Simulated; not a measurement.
# Si_O in HfO2 (P2_1/c), charge −2, part 2 of 2

Aim: the structure, spin and electronic states of Si_O in HfO2 (P2_1/c) with charge −2. The model is a cell of 96 host atoms with 1 O taken out and 1 Si put in.

Plane-wave PAW DFT, r2SCAN; relaxation and single points of a defect supercell at fixed charge in a uniform background.

So far: Starting point; Relaxing the atoms, r2SCAN.

## Step 2: Relaxing the atoms, r2SCAN (continued)

Level of this step: plane-wave PAW DFT, r2SCAN; relaxation of all atoms of a defect supercell at fixed charge in a uniform background; PAW set soft_1.

Step by step:

| step | energy less that of the first step (eV) | largest force component (eV/Å) |
| --- | --- | --- |
| 1 | 0.0000 | 6.5609 |
| 2 | -5.4966 | 2.0320 |
| 3 | -7.2332 | 1.1044 |
| 4 | -7.8066 | 0.7477 |
| 5 | -8.2207 | 0.8019 |
| 6 | -8.5734 | 0.4344 |
| 7 | -8.7836 | 0.2618 |
| 8 | -8.7213 | 1.1564 |
| 9 | -8.8291 | 0.1960 |
| 10 | -8.8533 | 0.2507 |
| 11 | -8.8694 | 0.1369 |
| 12 | -8.8768 | 0.0612 |
| 13 | -8.8787 | 0.0358 |
| 14 | -8.8790 | 0.0303 |
| 15 | -8.8793 | 0.0091 |

Relaxation step 8 was tried and not accepted.

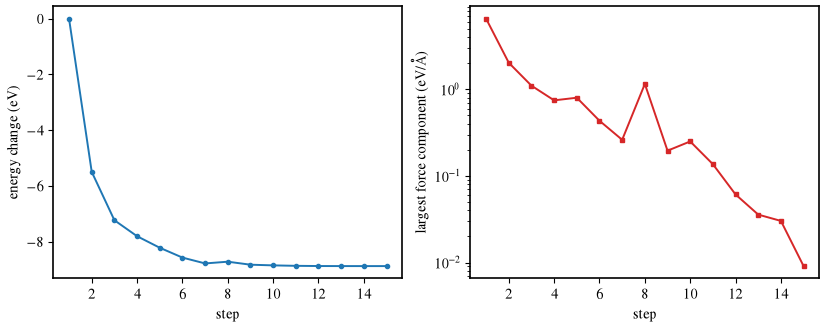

Energy and largest force along the relaxation.

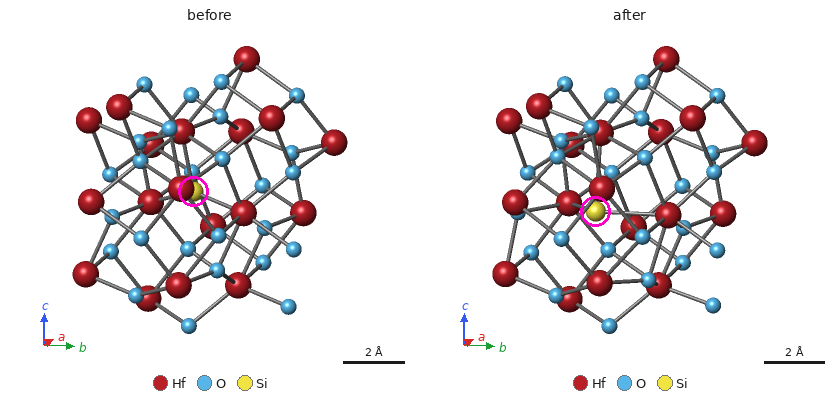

Before and after: the atoms that start within 5 Å of the centre. Si84, which moves most, is ringed if it is among them.

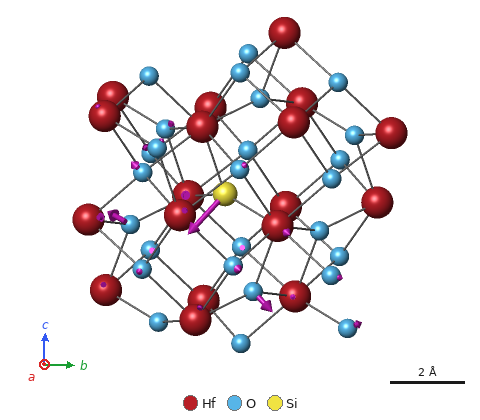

Displacements in the relaxation from the typed sites near the centre, exaggerated; the longest in the cell stands for 1.06 Å.

The atoms that moved most (Å, from the sites as typed, ahead of the random displacement):

| atom | dx | dy | dz | length |
| --- | --- | --- | --- | --- |
| Si84 | 0.406 | -0.650 | -0.732 | 1.060 |
| O11 | -0.436 | -0.430 | 0.171 | 0.636 |
| O81 | 0.225 | 0.343 | -0.313 | 0.516 |
| O53 | 0.115 | -0.149 | 0.151 | 0.241 |
| Hf49 | -0.149 | 0.148 | 0.020 | 0.211 |
| Hf2 | -0.203 | -0.040 | -0.011 | 0.207 |
| Hf73 | 0.154 | 0.122 | -0.063 | 0.206 |
| O78 | 0.180 | 0.094 | -0.035 | 0.206 |

The largest force component ends at 0.0091 eV/Å, within the tolerance of 0.02 eV/Å. The energy fell by 8.88 eV, counted from the randomly displaced start.

Neighbours of Si84 at the end:

| atom | distance (Å) |
| --- | --- |
| Hf2 | 2.421 |
| Hf73 | 2.462 |
| Hf88 | 2.626 |
| O56 | 2.730 |
| Hf76 | 2.748 |
| O11 | 2.751 |
| O53 | 2.778 |
| O91 | 2.869 |
| O81 | 2.886 |

## Step 3: Levels and charges at this geometry

Defect states can disperse in a cell of this size, so the energy is taken again at a 2×2×2 shifted mesh, on the relaxed structure. This run also reports how far each state near the gap is spread.

The sampling is now a 2×2×2 shifted mesh.

Contents of qm2.point/input.yaml:

```yaml
crystal:
  checkpoint: "../qm2.relax.run"
  host: checkpoint
total_charge: -2
basis:
  ecutwfc: 500
  xc_grid: 2
hamiltonian:
  xc: r2scan
  pseudopotentials: { kind: paw, paw: { folder: soft_1 } }
kpoints:
  mp_grid: { grid: [2, 2, 2], shift: [0.5, 0.5, 0.5] }
scf:
  occupations: { method: fermi_dirac, width: 0.01 }
  max_iter: 100
output:
  forces: true
  eigenvalues: true
  charged_corrections:
    epsilon: [[5.04, 0.0, 0.14], [0.0, 5.06, 0.0], [0.14, 0.0, 4.74]]
    static_epsilon: [[21.35, 0.0, 1.58], [0.0, 19.46, 0.0], [1.58, 0.0, 15.71]]
    defect_position: [0.534971, 0.583262, 0.422132]
  eigenstates: { localisation: true }
  populations: true
checkpoint:
  read: "../qm2.relax.run"
  write: "../qm2.point.run"
  compress: false
  write_wavefunctions: false
  write_every: 100000
```

Started as:

```
dft run input.yaml --threads 32 --pin off --max-ram 56524MiB --backend cuda --events-out ev --progress --plain --runs-dir out --max-vram 78GiB
```

Numbers of over 12 decimals in the logs are rounded to 6 here.

The log of the run:

```text
crystal.checkpoint: the structure is that of <dir>, a `relax` run, at its step 15: its result, under r2scan at a charge of -2 e; 96 atoms read, 0 with a starting moment; crystal.structure_sha256 for t [...]
[...]
Crystal: 96 atoms, lattice volume = 1107.655 Å³
Basis set: ecut = 500 eV, 28081 PW (Γ), exchange–correlation on 150×160×160 points (8 copies of the dense FFT grid, shifted against one another)
Bands: 730, of which v1, the nominal top of the filled ones, is band 608 counted from 1 (607 counted from 0)
[...]
SCF iter   2: F=—  HF=-540098.708391 eV  |F-HF|=—  |Δ(HF+E_count)|=   7.20e-3  Δρ=3.27e-5  dr2=1.00e-5  dr2_τ=6.24e-7  ethr=4.16e-9  ⟨swp⟩=2.0  Hψ=3692  notcnv=0
[...]
SCF iter   4: F=—  HF=-540098.708390 eV  |F-HF|=—  |Δ(HF+E_count)|=   4.69e-8  Δρ=4.43e-6  dr2=2.04e-7  dr2_τ=1.41e-8  ethr=1.08e-10  ⟨swp⟩=2.0  Hψ=5348  notcnv=0
SCF iter   5: F=-540098.708390 eV  HF=-540098.708390 eV  |F-HF|=1.82e-8  |Δ(HF+E_count)|=   7.10e-9  Δρ=1.95e-6  dr2=3.99e-8  dr2_τ=4.14e-9  ethr=8.22e-12  ⟨swp⟩=5.0  Hψ=10618  notcnv=0
SCF 1 converged in 5 iterations: F = -540098.708390 eV  dr2 = 3.99e-8
[...]
SCF converged after 5 iterations
[...]
--- Löwdin populations: 96 sites ---
[...]
spilling = 0.002739 (of n_electrons = 1216.000000)
[...]
```

It took 6.1 s on 1 × NVIDIA GB200 with 32 threads of Arm Neoverse V2, shared host; peak memory 4 GiB; 66 s of CPU time.

Under r2SCAN at a 2×2×2 shifted mesh the largest force component on this structure is 0.01 eV/Å.

From eigenstates.tsv, first k-point; energies on the run's zero. The participation number counts the atoms that a state is spread over, of 96; bands count from 0.

| spin | band | energy (eV) | occupation | participation | largest share on | share |
| --- | --- | --- | --- | --- | --- | --- |
| both | 602 | 12.408 | 2.00 | 34.3 | O60 | 0.07 |
| both | 603 | 12.500 | 2.00 | 19.8 | O60 | 0.10 |
| both | 604 | 12.594 | 2.00 | 18.5 | O59 | 0.12 |
| both | 605 | 14.748 | 2.00 | 5.9 | Si84 | 0.37 |
| both | 606 | 15.305 | 2.00 | 5.4 | Si84 | 0.39 |
| both | 607 | 15.635 | 2.00 | 5.9 | Si84 | 0.38 |
| both | 608 | 17.407 | 0.00 | 55.9 | Hf2 | 0.05 |
| both | 609 | 17.462 | 0.00 | 49.1 | Hf49 | 0.06 |
| both | 610 | 17.639 | 0.00 | 45.4 | Hf73 | 0.06 |
| both | 611 | 17.700 | 0.00 | 52.9 | Hf52 | 0.05 |
| both | 612 | 17.741 | 0.00 | 53.1 | Hf2 | 0.05 |

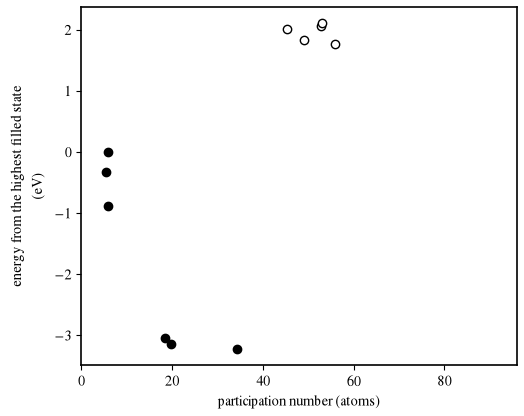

States next to the filling edge at the first k-point: energy against spread. Filled marks are occupied, open marks empty.

Under r2SCAN at the first k-point of a 2×2×2 shifted mesh, the highest filled state is spread over 6 of 96 atoms, and the lowest empty one, 1.77 eV above it, is spread over 56 of 96 atoms.

From the caveats of place-levels on the r2SCAN run of this state at a 2×2×2 shifted mesh, each cut to its opening words:

- charge −2: it parts from the run that its charge is read beside by 2 carriers, of which the mean alone is read, by its potential at epsilon [[5.04, 0, 0.14], [0, 5.06, [...]
- charge −2: its alignment with the host at atomic sites is doubtful: the mean over the far sites moves by +0.0744 eV from their farther parts to their nearer, more than [...]
- charge −2: the far atoms show a dipole or second moment of the defect's charge, for which the correction takes or leaves out 0.287 eV: further moments aren't read, and [...]

## Step 4: Summary of results

| Property | Result |
| --- | --- |
| charge | −2 |
| total moment | none, the run has no spin polarisation |
| energy gained in the first finished relaxation of this state as set up | 8.88 eV, from the randomly displaced start |
| largest displacement from the ideal sites | 1.06 Å |
| neighbours of Si84 | Hf 2.42, Hf 2.46, Hf 2.63, O 2.73, Hf 2.75, O 2.75, O 2.78 Å |
| correction by place-levels, image charge and alignment (r2SCAN) | 0.10 eV |
| move of Si84 off its site | 1.06 Å |
| highest filled state at the first k-point | spread over 6 of 96 atoms |
| lowest empty state at the first k-point | 1.77 eV above it, spread over 56 of 96 atoms |

**Reading.** At charge −2 the cell relaxes by 8.88 eV from its start (a figure that depends in part on that start) in its first finished relaxation; after the last one (r2SCAN) atoms stand up to 1.06 Å from the ideal sites; at the first k-point the highest filled state is spread over 6 of 96 atoms and the lowest empty one lies 1.77 eV above it. place-levels (r2SCAN) holds charge −2 at 0 μB, and puts (−1/−2) at 3.77 eV (no change of the lowest state) above the valence top, with a gap of 4.60 eV. The energy fell by 8.879 eV from the randomly displaced start; against the sites as typed, Si84 ends farthest off, by 1.06 Å. Si84 ends 1.06 Å from where it was put, so the defect's name tells the start alone. Against a neutral run at the same places, place-levels reads the difference in charge as narrow (1.44 Å where it is widest against the cell, wide from 1.79 Å); the carrier so read can be that of either run. Limits: r2SCAN makes the gap too small and tends to spread out bound carriers; spin–orbit coupling, which can matter with heavy atoms, is left out.

[Logs are printed without paths, hosts, clocks, repeated set-up lines and the standing remarks that a program may print on its own settings, such as how far it seeks lower states.]

[Hosts, paths, dates, database ids (printed as entryN), source tags and the programs' standing remarks are cut or masked in the printed files.]

[A defect's name tells the site on which it was built; relaxed atoms can leave that site.]

[For some hosts the program warned that the k-mesh of the response run may be too coarse for force constants and the static dielectric constant; such warnings are not shown here.]
